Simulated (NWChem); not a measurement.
**B3LYP/6-31G(d) (Cartesian functions) run of CH2F2 (difluoromethane)**

We compute energy and gradient of CH2F2 (difluoromethane). 

The results are computed with NWChem 7.3.0.

1 further run of the same task is left out (set aside as unsound or not needed).

**The experiment to reproduce.**

NIST CCCBDB quotes, for the gas: dipole moment 1.97 D.

The runs below are set against these values where they give the same quantity.

## 1. The system as given

CH2F2: 5 atoms, total charge 0, spin state singlet. As SMILES, `FCF`. The coordinates come from a PBE0-D4/def2-TZVP relaxation.

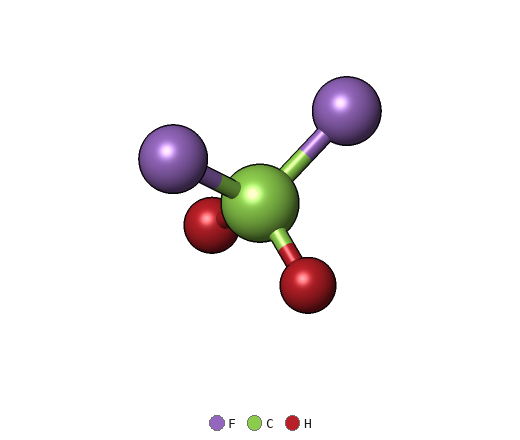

The structure, seen from a chosen angle (fluorine purple, carbon green, hydrogen red).

## 2. Energy and forces at B3LYP/6-31G(d) (Cartesian functions)

input.nw reads:

```
start input
title "CH2F2"
memory 2200 mb

geometry units angstrom noautosym nocenter noautoz
   F     -1.073300     0.191200     0.698300
   C      0.010100    -0.016900    -0.082300
   F      1.090500    -0.179200     0.713200
   H     -0.142700    -0.932900    -0.659500
   H      0.165300     0.864200    -0.711100
end

basis
   * library 6-31G*
end

dft
   xc b3lyp
   grid xfine
   convergence energy 1e-08
   iterations 100
   mulliken
   print medium
end

task dft gradient
```

Launch:

```bash
nwchem input.nw > input.out
```

Output:

```text
Northwest Computational Chemistry Package (NWChem) 7.3.0
             --------------------------------------------------------

           Job information
           ---------------

    nwchem branch   = 7.3.0
    use scalapack   = T
    input           = input.nw
    prefix          = input.
    data base       = ./input.db
    status          = startup
    nproc           =        1

           Memory information
           ------------------

    heap     =     72089596 doubles =      550.0 Mbytes
    stack    =     72089601 doubles =      550.0 Mbytes
    global   =    144179200 doubles =     1100.0 Mbytes (distinct from heap & stack)
    total    =    288358397 doubles =     2200.0 Mbytes
    verify   = yes
    hardfail = no

           Directory information
           ---------------------

  0 permanent = .
  0 scratch   = .

                                NWChem Input Module
                                -------------------

                                       CH2F2
                                       -----

 Scaling coordinates for geometry "geometry" by  1.889725989
 (inverse scale =  0.529177249)

                             Geometry "geometry" -> ""
                             -------------------------

 Output coordinates in angstroms (scale by  1.889725989 to convert to a.u.)

  No.       Tag          Charge          X              Y              Z
 ---- ---------------- ---------- -------------- -------------- --------------
    1 F                    9.0000    -1.07330000     0.19120000     0.69830000
    2 C                    6.0000     0.01010000    -0.01690000    -0.08230000
    3 F                    9.0000     1.09050000    -0.17920000     0.71320000
    4 H                    1.0000    -0.14270000    -0.93290000    -0.65950000
    5 H                    1.0000     0.16530000     0.86420000    -0.71110000

      Atomic Mass
      -----------

      F                 18.998400
      C                 12.000000
      H                  1.007825

 Effective nuclear repulsion energy (a.u.)      77.4682161420

            Nuclear Dipole moment (a.u.)
            ----------------------------
        X                 Y               Z
 ---------------- ---------------- ----------------
     0.4497547853    -0.1173519839    20.4829289628

            XYZ format geometry
            -------------------
     5
 geometry
 F                    -1.07330000     0.19120000     0.69830000
 C                     0.01010000    -0.01690000    -0.08230000
 F                     1.09050000    -0.17920000     0.71320000
 H                    -0.14270000    -0.93290000    -0.65950000
 H                     0.16530000     0.86420000    -0.71110000

 ==============================================================================
                                internuclear distances
 ------------------------------------------------------------------------------
       center one      |      center two      | atomic units |  angstroms
 ------------------------------------------------------------------------------
    2 C                |   1 F                |     2.55386  |     1.35144
    3 F                |   2 C                |     2.55388  |     1.35145
    4 H                |   2 C                |     2.06626  |     1.09342
    5 H                |   2 C                |     2.06648  |     1.09353
 ------------------------------------------------------------------------------
                         number of included internuclear distances:          4
 ==============================================================================

 ==============================================================================
                                 internuclear angles
 ------------------------------------------------------------------------------
        center 1       |       center 2       |       center 3       |  degrees
 ------------------------------------------------------------------------------
    1 F                |   2 C                |   3 F                |   108.63
    1 F                |   2 C                |   4 H                |   108.78
    1 F                |   2 C                |   5 H                |   108.77
    3 F                |   2 C                |   4 H                |   108.77
    3 F                |   2 C                |   5 H                |   108.77
    4 H                |   2 C                |   5 H                |   113.03
 ------------------------------------------------------------------------------
                            number of included internuclear angles:          6
 ==============================================================================

 Summary of "ao basis" -> "" (cartesian)
 ------------------------------------------------------------------------------
       Tag                 Description            Shells   Functions and Types
 ---------------- ------------------------------  ------  ---------------------
 *                           6-31G*                   on all atoms

                                 NWChem DFT Module
                                 -----------------

                                       CH2F2

                      Basis "ao basis" -> "ao basis" (cartesian)
                      -----
  [basis functions not shown]

[... 18 lines left out ...]
  convergence criterion.
[... 1 line left out ...]
  convergence criterion.
[... 15 lines left out ...]
          Convergence on energy requested:  1.00D-08
          Convergence on density requested:  1.00D-05
          Convergence on gradient requested:  5.00D-04
[... 22 lines left out ...]
          Spatial weights used:  Erf1
[... 1 line left out ...]
          Convergence Information
[... 1 line left out ...]
          Convergence aids based upon iterative change in
          total energy or number of iterations.
[... 55 lines left out ...]
   convergence    iter        energy       DeltaE   RMS-Dens  Diis-err    time
[... 10 lines left out ...]
         Total DFT energy =     -238.972989824122
      One electron energy =     -485.095607485282
           Coulomb energy =      195.787542507976
    Exchange-Corr. energy =      -27.133140988843
 Nuclear repulsion energy =       77.468216142026
[... 5 lines left out ...]
                       DFT Final Molecular Orbital Analysis
[... 324 lines left out ...]
[... 4 lines of this table left out ...]
              MO Center=  8.7D-03,  4.6D-03,  6.6D-01, r^2= 2.6D+00
   Bfn.  Coefficient  Atom+Function         Bfn.  Coefficient  Atom+Function
  ----- ------------  ---------------      ----- ------------  ---------------
     6      5.811792  1 F  s                 36     -5.811705  3 F  s
    13     -2.014379  1 F  dyy               43      2.017456  3 F  dyy
    15     -1.826971  1 F  dzz               45      1.822649  3 F  dzz
[... 4 lines of this table left out ...]
              MO Center=  1.0D-02, -1.8D-02, -1.4D-01, r^2= 9.0D-01
   Bfn.  Coefficient  Atom+Function         Bfn.  Coefficient  Atom+Function
  ----- ------------  ---------------      ----- ------------  ---------------
    17      2.788207  2 C  s                 25     -2.234942  2 C  dxx
    30     -1.950341  2 C  dzz               28     -1.692131  2 C  dyy
     6      1.533389  1 F  s                 36      1.533074  3 F  s
[... 4 lines of this table left out ...]
              MO Center=  8.8D-03,  3.6D-03,  6.2D-01, r^2= 2.6D+00
   Bfn.  Coefficient  Atom+Function         Bfn.  Coefficient  Atom+Function
  ----- ------------  ---------------      ----- ------------  ---------------
     6      7.258271  1 F  s                 36      7.258428  3 F  s
    21     -4.123121  2 C  s                 13     -2.048536  1 F  dyy
    43     -2.052523  3 F  dyy               15     -2.029680  1 F  dzz
    45     -2.024257  3 F  dzz               10     -1.952330  1 F  dxx
    40     -1.953895  3 F  dxx                2     -1.772294  1 F  s

     ---------------------------------------------
      Total Density - Mulliken Population Analysis
     ---------------------------------------------

    Atom       Charge   Shell Charges
 -----------   ------   -------------------------------------------------------
    1 F    9     9.28   1.99  0.95  3.32  0.96  2.00  0.06
    2 C    6     5.70   1.99  0.71  1.93  0.44  0.54  0.09
    3 F    9     9.28   1.99  0.95  3.32  0.96  2.00  0.06
    4 H    1     0.87   0.55  0.32
    5 H    1     0.87   0.55  0.32

     -------------------------------------------
      Total Density - Lowdin Population Analysis
     -------------------------------------------

    Atom       Charge   Shell Charges
 -----------   ------   -------------------------------------------------------
    1 F    9     9.19   1.98  0.86  3.19  0.52  2.14  0.50
    2 C    6     5.88   1.98  0.37  1.70  0.32  0.94  0.58
    3 F    9     9.19   1.98  0.86  3.19  0.52  2.14  0.50
    4 H    1     0.87   0.51  0.36
    5 H    1     0.87   0.51  0.36

 center of mass
 --------------
 x =   0.01710335 y =  -0.00160068 z =   0.88822445

 moments of inertia (a.u.)
 ------------------
          40.723692304095          26.193365883090          -1.007118768547
          26.193365883090         189.228430035030          -0.523484587143
          -1.007118768547          -0.523484587143         169.486953566857

     Multipole analysis of the density
     ---------------------------------

     L   x y z        total         alpha         beta         nuclear
     -   - - -        -----         -----         ----         -------
     0   0 0 0     -0.000000    -13.000000    -13.000000     26.000000

     1   1 0 0      0.001242     -0.224256     -0.224256      0.449755
[... 8 lines of this table left out ...]
     2   0 0 2    -12.146891    -23.835450    -23.835450     35.524010

            General Information
            -------------------
          SCF calculation type: DFT
          Wavefunction type:  closed shell.
          No. of atoms     :     5
          No. of electrons :    26
           Alpha electrons :    13
            Beta electrons :    13
          Charge           :     0
          Spin multiplicity:     1
          Use of symmetry is: off; symmetry adaption is: off
          Maximum number of iterations: 100
          AO basis - number of functions:    49
                     number of shells:    22
          Convergence on energy requested:  1.00D-08
          Convergence on density requested:  1.00D-05
          Convergence on gradient requested:  5.00D-04

              XC Information
              --------------
                         B3LYP Method XC Potential
                     Hartree-Fock (Exact) Exchange  0.200
                        Slater Exchange Functional  0.800 local
                    Becke 1988 Exchange Functional  0.720 non-local
              Lee-Yang-Parr Correlation Functional  0.810
                  VWN I RPA Correlation Functional  0.190 local

             Grid Information
             ----------------
          Grid used for XC integration:  xfine
          Radial quadrature: Mura-Knowles
          Angular quadrature: Lebedev.
          Tag              B.-S. Rad. Rad. Pts. Rad. Cut. Ang. Pts.
          ---              ---------- --------- --------- ---------
          F                   0.50      100           7.0      1454
          C                   0.70      100           6.0      1454
          H                   0.35      100           7.0      1202
          Grid pruning is: on
          Number of quadrature shells:   500
          Spatial weights used:  Erf1

          Convergence Information
          -----------------------
          Convergence aids based upon iterative change in
          total energy or number of iterations.
          Levelshifting, if invoked, occurs when the
          HOMO/LUMO gap drops below (HL_TOL):  1.00D-02
          DIIS, if invoked, will attempt to extrapolate
          using up to (NFOCK): 10 stored Fock matrices.

                    Damping( 0%)  Levelshifting(0.5)       DIIS
                  --------------- ------------------- ---------------
          dE  on:    start            ASAP                start
          dE off:    2 iters        100 iters           100 iters

      Screening Tolerance Information
      -------------------------------
          Density screening/tol_rho:  1.00D-11
          AO Gaussian exp screening on grid/accAOfunc:  18
          CD Gaussian exp screening on grid/accCDfunc:  20
          XC Gaussian exp screening on grid/accXCfunc:  20
          Schwarz screening/accCoul:  1.00D-09

                            NWChem DFT Gradient Module
                            --------------------------

                                       CH2F2

  charge          =   0.00
  wavefunction    = closed shell

                         DFT ENERGY GRADIENTS

    atom               coordinates                        gradient
                 x          y          z           x          y          z
   1 F      -2.028243   0.361316   1.319596    0.008108  -0.001500  -0.003966
   2 C       0.019086  -0.031936  -0.155524   -0.000030   0.000017   0.002983
   3 F       2.060746  -0.338639   1.347753   -0.008088   0.001274  -0.004081
   4 H      -0.269664  -1.762925  -1.246274    0.000106   0.000697   0.002532
   5 H       0.312372   1.633101  -1.343784   -0.000095  -0.000489   0.002531

                 ----------------------------------------
                 |  Time  |  1-e(secs)   |  2-e(secs)   |
                 ----------------------------------------
                 |  CPU   |       0.00   |       0.27   |
                 ----------------------------------------
                 |  WALL  |       0.00   |       0.27   |
                 ----------------------------------------

 Task  times  cpu:        5.5s     wall:        5.5s
 Total times  cpu:        5.5s     wall:        5.5s
```

Wall time 6 s (1 thread of INTEL XEON PLATINUM 8581C at 2.30GHz (Emerald Rapids), shared host); peak memory 0.13 GiB.

## 3. Results

Level: B3LYP/6-31G* (Cartesian functions).

| quantity | value |
| --- | --- |
| total energy | -238.97299 Eh |
| dipole moment | 1.69 D |
| HOMO energy | -9.16 eV |
| LUMO energy | 2.94 eV |
| HOMO–LUMO gap | 12.10 eV |
| largest force on an atom | 0.471 eV/Å |

In words: Mulliken charges run from -0.28 on F1 to +0.30 on C2. The largest force is 0.47 eV/Å: the shape isn't a stationary point for this species at this level. The measured dipole moment is 1.97 D (NIST CCCBDB); the computed value is 0.28 D (14 %) too low.
